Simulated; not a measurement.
Band-structure calculation of MnZn

The run: band-structure calculation of MnZn (Pm-3m, 4 atoms in the cell). Method and program: DFT PBEsol, scalar-relativistic, plane waves, PAW, spin-polarised.

The structure derives from an entry of the Crystallography Open Database. It belongs to a series of runs on one base structure; here: exchange couplings, spin waves and anisotropy by the force theorem. Figures and captions count atoms from 1; the log counts them from 0 in places.

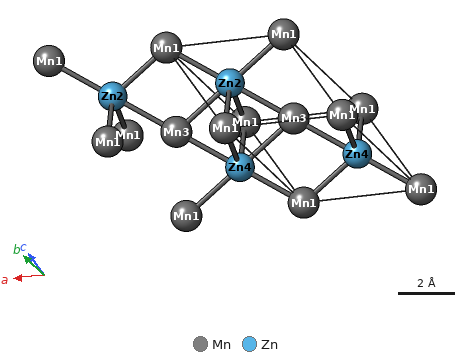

Figure 1. The input geometry (ball-and-stick view of the reduced cell, repeated 2 × 1 × 1, seen at an oblique angle; atoms are numbered from 1 in the order of the input). Near neighbours in the crystal (not all of them lie inside the picture): Mn has 8 Zn at 2.66 Å; Zn has 8 Mn at 2.66 Å.

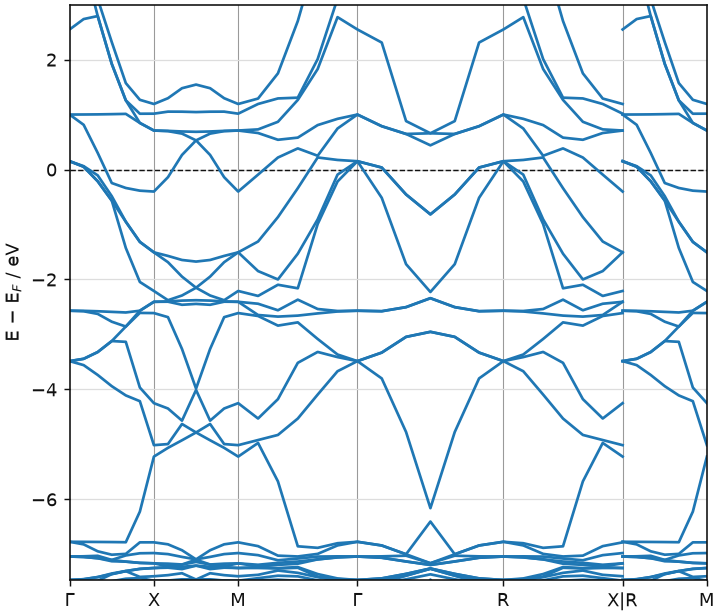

Figure 2. Band structure along Γ–X–M–Γ–R–X|R–M, with energies from the Fermi level. Bands cross the Fermi level: a metal at this level of theory.

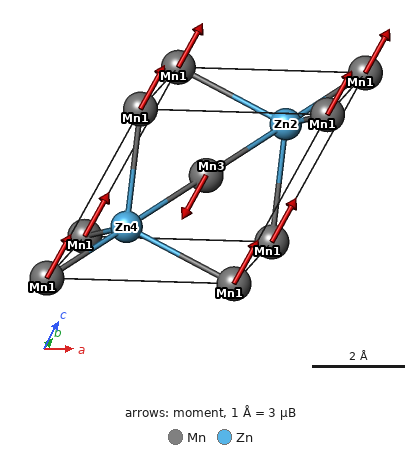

Figure 3. Magnetic moments of the sites as red arrows (ball-and-stick view of the reduced cell, seen at an oblique angle; atoms are numbered from 1 in the order of the input); small moments hardly show. The run is collinear, so the axis drawn is arbitrary. Site moments: Mn3 (−3.43 μB); Mn1 (3.43 μB). They are counted near the atoms and needn't add up to the moment of the cell.

The input that produced these results follows, with the program's output.

## Input
```yaml
crystal:
  lattice:
    - [3.0699984792, 0.0, 3.0699984792]
    - [0.0, 3.0699984792, 3.0699984792]
    - [0.0, 0.0, 6.1399969584]
  atoms:
    - { symbol: Mn, position: [0.0, 0.0, 0.0], spin: 3.77 }
    - { symbol: Zn, position: [0.5, 0.5, 0.75] }
    - { symbol: Mn, position: [0.0, 0.0, 0.5], spin: -3.77 }
    - { symbol: Zn, position: [0.5, 0.5, 0.25] }
basis:
  ecutwfc: 420
  ecutrho_ratio: 4
kpoints:
  mp_grid: { grid: [10, 10, 10] }
  band_path:
    path:
      - [[0.0, 0.0, 0.0], [0.0, 0.5, 0.0], [0.5, 0.5, 0.0], [0.0, 0.0, 0.0], [1.0, 1.0, 1.0], [0.0, 0.5, 0.0]]
      - [[1.0, 1.0, 1.0], [0.5, 0.5, 0.0]]
    npoints: 6
hamiltonian:
  xc: pbesol
scf:
  occupations: { method: gaussian, width: 0.05 }
  lower_state_search: "off"
output:
  forces: true
  stress: true
  eigenvalues: true
  populations: true
  eigenstates:
    nscf_kmesh: { grid: [10, 10, 10] }
    top_band: c58
    exchange_couplings: { magnetic: [{ site: 0 }, { site: 2 }] }
    magnetocrystalline_anisotropy: {}
magnetization:
  spin_polarized: true
checkpoint:
  read: start.run
  write: ck
  compress: false
  write_wavefunctions: false
  write_every: 100000
```

Launched with:
```bash
dft run input.yaml --threads 4 --pin off --max-ram 9216MiB --backend cpu --events-out ev --progress --plain --runs-dir out
```

## The program's output
```
Warning: checkpoint.read: spin seed differs: saved 06c05cb9c9ef…, current 2a29bfe9bb3f…; the loaded state replaces the seed-built initial guess (but the starting_ns of a DFT+U solve that opens without the state's occupation matrices), so the run may converge into the producing seed's basin, or, where the symmetry group that follows from this deck's starting moments and starting_ns does not hold the saved magnetisation, lose that magnetisation at its first build. Where atoms have moved since the state was saved, this difference can also decide whether moments are moved with them. A self-consistent run of this deck without the state starts from its starting moments and, under a DFT+U term, its starting_ns
Engine: dft, x86_64-unknown-linux-gnu
Pseudopotentials: kind: paw
Pseudopotential: Mn, paw, valence charge 15, recommended cutoff 420 eV (normal), Mn.paw
Pseudopotential: Zn, paw, valence charge 12, recommended cutoff 420 eV (normal), Zn.paw
Functional definition: PBEsol
  exchange = pbesol_x
  correlation = pbesol_c
Crystal: 4 atoms, lattice volume = 57.869 Å³
Basis set: ecut = 420 eV, 1139 PW (Γ), exchange–correlation on 60×60×90 points (8 copies of the dense FFT grid, shifted against one another)
Bands: 37, of which v1, the nominal top of the filled ones, is band 27 counted from 1 (26 counted from 0)
Symmetry: 48 space group operations
Space group: Fm-3m (ITA 225), of the structure as read, at distance tolerance 3.9e-5 Å
Magnetic group: BNS 225.121 (UNI 1623), of the structure as read, at distance tolerance 3.9e-5 Å
k-points: 47 of 1000
Non-local potential: Mn, projectors of the file, l = 0: 3, l = 1: 2, l = 2: 3, l = 3: 1
Non-local potential: Zn, projectors of the file, l = 0: 2, l = 1: 2, l = 2: 3, l = 3: 1
PAW form: soft (Blöchl's): semilocal exchange-correlation on the pseudo side does not see the compensation charge
PAW frozen core: Mn, regenerated for the run's functional, and the local potential with it (the file was generated under x = pbe(κ = 0.804, μ = 0.2195149727645171), c = pbe(β = 0.06672455060314922))
PAW frozen core: Zn, regenerated for the run's functional, and the local potential with it (the file was generated under x = pbe(κ = 0.804, μ = 0.2195149727645171), c = pbe(β = 0.06672455060314922))
PAW one-centre angular grid: Mn, 590 points (default); XC on 64 Gauss nodes
PAW one-centre angular grid: Zn, 590 points (default); XC on 64 Gauss nodes
Initial density: read from a saved state, or passed on in memory by an earlier SCF of this step, an earlier step, the calling program or the single point that the run made first
Stability of the state it starts from, as read at its close in the collinear treatment: not read negative (Ritz values of 1 − χ₀K, real part plus size of imaginary part, from 0.70 to 0.92, by its mixing steps under the symmetry group of the SCF that read it); its run was given moments
Starting moments: Σ|m| = 7.54 μB on 2 of 4 sites; this step starts from the density that it was given
Initial wavefunctions: pseudopotential atomic-orbital guess
Functional: x = pbesol(κ = 0.804, μ = 0.12345679012345678), c = pbesol(β = 0.046)
the translation (0, 0, 0.5) carries every atom to within crystal.symmetry.tolerance of an atom of its element with the starting moment reversed, but both spin channels are solved: the run starts from a saved state that isn't shown to keep it, or this solve from the single point that its walk made first
iter 1 solved again at ethr=4.41e-7 eV; its pass at ethr=3.10e-3 eV (dr2=2.38e-4 eV) is discarded
SCF iter   1: F=—  HF=-14298.677109 eV  |F-HF|=—  |Δ(HF+E_count)|=         —  Δρ=3.66e-4 (↑3.66e-4 ↓3.66e-4)  dr2=6.24e-5  dr2_m=2.57e-5  M=-0.000 μB ∫|m|=7.502 μB  β_m=0.30  ethr=4.41e-7  ⟨swp⟩=3.1  Hψ=22141  notcnv=0
preconditioner: auto → Kerker (q_TF=auto, 2.697 Å⁻¹)  [metal: Δε(μ)=0.018 eV  Ē_g=9.155 eV  σ=0.050 eV  W_gap=0.20  n_scr=14 (ndim 8)  ℏωp=30.1 eV  f_vac=0.000  D(μ)=2.99/eV (n_scr^D=26)]
spin=Collinear: Kerker preconditioning applied to the charge; magnetization (m = ρ↑ − ρ↓) channel mixes plain (no charge-response kernel on spin).
SCF iter   2: F=—  HF=-14298.677114 eV  |F-HF|=—  |Δ(HF+E_count)|=   4.71e-6  Δρ=2.59e-4 (↑2.59e-4 ↓2.59e-4)  dr2=1.87e-5  dr2_m=1.48e-5  M=-0.000 μB ∫|m|=7.503 μB  β_m=0.55  ethr=1.16e-7  ⟨swp⟩=1.1  Hψ=3551  notcnv=0
SCF iter   3: F=—  HF=-14298.677133 eV  |F-HF|=—  |Δ(HF+E_count)|=   1.93e-5  Δρ=1.52e-4 (↑1.51e-4 ↓1.52e-4)  dr2=1.54e-5  dr2_m=5.45e-6  M=0.000 μB ∫|m|=7.504 μB  β_m=0.56  ethr=3.47e-8  ⟨swp⟩=3.0  Hψ=6112  notcnv=0
SCF iter   4: F=—  HF=-14298.677136 eV  |F-HF|=—  |Δ(HF+E_count)|=   2.74e-6  Δρ=3.13e-5 (↑3.13e-5 ↓3.02e-5)  dr2=7.92e-7  dr2_m=2.92e-7  M=-0.000 μB ∫|m|=7.505 μB  β_m=0.76  ethr=2.85e-8  ⟨swp⟩=3.0  Hψ=6101  notcnv=0
SCF iter   5: F=—  HF=-14298.677136 eV  |F-HF|=—  |Δ(HF+E_count)|=   2.81e-7  Δρ=1.99e-5 (↑1.81e-5 ↓1.99e-5)  dr2=4.02e-7  dr2_m=7.59e-9  M=0.000 μB ∫|m|=7.505 μB  β_m=0.63  ethr=1.47e-9  ⟨swp⟩=2.0  Hψ=5275  notcnv=0
SCF iter   6: F=-14298.677136 eV  HF=-14298.677136 eV  |F-HF|=5.51e-8  |Δ(HF+E_count)|=   2.38e-7  Δρ=6.54e-6 (↑6.54e-6 ↓5.64e-6)  dr2=7.13e-8  dr2_m=2.40e-9  M=-0.000 μB ∫|m|=7.506 μB  ethr=1.85e-10  ⟨swp⟩=3.3  Hψ=14106  notcnv=0
SCF 1 converged in 6 iterations: F = -14298.677136 eV  dr2 = 7.13e-8
  greatest PAW one-centre occupation: 1.002 electrons in one spin orbital (limit 2), on the Mn atom at site 2 (counted from 0), in its partial waves of l = 1
NSCF: frozen V_eff on 38 k-points
the translation (0, 0, 0.5) carries every atom to within crystal.symmetry.tolerance of an atom of its element with the starting moment reversed, but both spin channels are solved: the SCF whose density it solves on was not solved under it
NSCF: frozen V_eff on 47 k-points
Magnetocrystalline anisotropy: 0 of 47 k-points coupled
Magnetocrystalline anisotropy: 47 of 47 k-points coupled
WARN: output.eigenstates.magnetocrystalline_anisotropy: its error can be most of it. The directions' energies differ by 4.50e-7 eV, and taking the induced magnetisation to first order in the spin–orbit coupling leaves an estimated error of 2.60e-7 eV. Compare self-consistent runs with magnetization.spin_orbit
Exchange couplings: 0 of 2 parts done
Exchange couplings: 1 of 2 parts done
Exchange couplings: 0 of 4 parts done
Exchange couplings: 1 of 4 parts done
Exchange couplings: 2 of 4 parts done
Exchange couplings: 3 of 4 parts done
WARN: this result may not be the lowest state: it starts from a saved state, and a run that led to that state saw a lower one. See that run's warnings
SCF converged after 6 iterations
Magnetization: -0.0000 μB (27.0000 up, 27.0000 down)
Absolute magnetization: 7.5353 μB (∫|ρ↑−ρ↓|, with the PAW one-centre terms)
Spin contamination: 3.5025 ħ² per cell (⟨S²⟩ above its minimum at these occupations)
Per-site moments (μB) at R_I (Å): [(3.4289584426122754, 1.096712377433802), (-7.118576275605442e-7, 1.096712377433802), (-3.428989260798324, 1.096712377433802), (-7.118576275508925e-7, 1.096712377433802)]
Free energy (F): -14298.677136 eV
Harris-Foulkes:  -14298.677136 eV  (|F-HF|=5.51e-8)
Internal energy: -14298.673399 eV  (E = F + TS)
E sigma→0 (E₀):  -14298.675268 eV
Entropy (-TS):   -0.003737 eV (-0.934 meV/atom)
Fermi energy:    13.167714 eV
--- Per-component energies (eV) ---
  E_band       = -380.594392
  E_kinetic    = 866.177157
  E_local      = -6816.577146  (includes V_loc(G=0)·N_el)
  E_nonlocal   = 1715.579109
  E_hartree    = 2814.433144
  E_xc         = -496.430229
  E_vxc        = -394.113631  (∫ρ·V_xc dr)
  E_paw        = -6118.956219  (= ΣΔE_a)
  E_vpaw       = -1380.517758  (= ΣTr[D̂ρ^β])
  E_aug_tail   = -0.000665  (compensation charges beyond the density's cutoff)
  E_ewald      = -6264.832561
  E_core_change = 1.934010  (= ΣΔE_core)
  E_smearing   = -0.003737  (= −TS)
  E_closure    = 0.000000  (closes the sum)
  Σ components = -14298.677136   (vs F -14298.677136, Δ=0.00e0)
--- Forces (eV/Å), atoms counted from 1 ---
  atom   1  Mn    -0.00000000    -0.00000000     0.00000000
  atom   2  Zn     0.00000000     0.00000000     0.00000000
  atom   3  Mn     0.00000000     0.00000000    -0.00000000
  atom   4  Zn     0.00000000     0.00000000     0.00000000
  max |Σ_I F_I| component: 2.29e-22 eV/Å
--- Stress (GPa, compression-positive) ---
       -9.776481       0.000000      -0.000000
        0.000000      -9.776481       0.000000
        0.000000       0.000000      -9.776481
  P = ⅓ Tr σ = -9.7765 GPa (-97.765 kbar)
--- Band table (eV; the first three rows and the last of 94) ---
  k-point 0 ↑: bands = ["-67.7526", "-64.1396", "-36.6201", "-36.6201", "-36.6201", "-33.0667", "-33.0667", "-33.0667", "3.7883", "5.5900", "5.5900", "5.7008", "5.7008", "5.7008", "6.1279", "6.1279", "6.1279", "6.3953", "6.3953", "9.6828", "9.6828", "9.6828", "10.6000", "10.6000", "13.3196", "13.3196", "13.3196", "14.1685", "14.1685", "15.7170", "17.6474", "17.6474", "17.6474", "19.0053", "19.0053", "19.0053", "19.2112"]
  k-point 1 ↑: bands = ["-67.7526", "-64.1396", "-36.6201", "-36.6201", "-36.6201", "-33.0668", "-33.0667", "-33.0667", "3.9149", "5.6093", "5.6093", "5.6957", "5.7114", "5.7114", "6.1198", "6.1198", "6.1293", "6.3702", "6.3702", "9.5689", "9.7417", "9.7417", "10.5949", "10.5949", "13.0575", "13.2854", "13.2854", "14.0756", "14.0756", "15.8788", "16.6102", "17.4840", "17.4840", "18.8857", "18.8857", "18.9109", "19.5444"]
  k-point 2 ↑: bands = ["-67.7526", "-64.1396", "-36.6203", "-36.6201", "-36.6201", "-33.0671", "-33.0668", "-33.0668", "4.2862", "5.6642", "5.6642", "5.6898", "5.7427", "5.7427", "6.0952", "6.0952", "6.1304", "6.3016", "6.3016", "9.2286", "9.8963", "9.8963", "10.5923", "10.5923", "12.4114", "13.1368", "13.1368", "13.9038", "13.9038", "15.1167", "16.5811", "17.2400", "17.2400", "18.4297", "18.4297", "18.6215", "20.4991"]
  k-point 46 ↓: bands = ["-67.7523", "-64.1398", "-36.6207", "-36.6205", "-36.6202", "-33.0677", "-33.0674", "-33.0674", "5.6092", "5.7029", "5.7128", "5.7690", "5.9485", "5.9664", "5.9749", "6.0039", "6.0960", "6.1802", "8.2899", "8.5073", "8.7717", "9.6072", "10.7167", "10.7879", "10.9267", "11.1308", "11.5049", "13.5599", "13.7852", "13.8568", "14.2166", "14.6898", "18.2446", "19.1552", "19.9880", "21.2655", "24.4629"]
--- Löwdin populations: 4 sites ---
  site symbol       q [e]    m [muB]
     0     Mn     14.9528     3.6602
     1     Zn     11.2445     0.0000
     2     Mn     14.9527    -3.6603
     3     Zn     11.2445     0.0000
  spilling = 0.029729 (of n_electrons = 54.000000)
```

## File populations.tsv
```
# site	symbol	l	j	q_up	q_dn
# orbitals = lowdin
# n_electrons = 54.000000
# spilling = 0.029729
0	Mn	0_3S	-	0.999796	0.999848
0	Mn	0_4S	-	0.606574	0.454236
0	Mn	1_3P	-	2.999505	2.999349
0	Mn	2_3D	-	4.700659	1.192858
1	Zn	0_4S	-	0.648992	0.648990
1	Zn	2_3D	-	4.973279	4.973279
2	Mn	0_3S	-	0.999848	0.999796
2	Mn	0_4S	-	0.454236	0.606570
2	Mn	1_3P	-	2.999349	2.999505
2	Mn	2_3D	-	1.192776	4.700633
3	Zn	0_4S	-	0.648992	0.648990
3	Zn	2_3D	-	4.973279	4.973279
```

## Key numbers

- outcome: converged
- space group (tolerance 0.01 Å): Pm-3m (221)
- electrons treated: 54
- free energy: −14298.6771 eV
- Fermi energy: 13.168 eV
- gap on the k-point mesh: none (metallic)
- net moment of the cell: 0.00 μB
- integrated absolute moment: 7.54 μB
- pressure: −9.78 GPa
- largest force (length of the vector): under 0.001 eV/Å
- hardware: 4 threads of Intel Xeon (Granite Rapids), 32 GiB of memory available, shared host
- wall time: 88 s (CPU time 5.7 min)
- peak memory: 1.9 GiB

## Remarks

A lower state was found for this cell. The cell is under a tension of 9.8 GPa at this level, so it is not at its equilibrium volume.
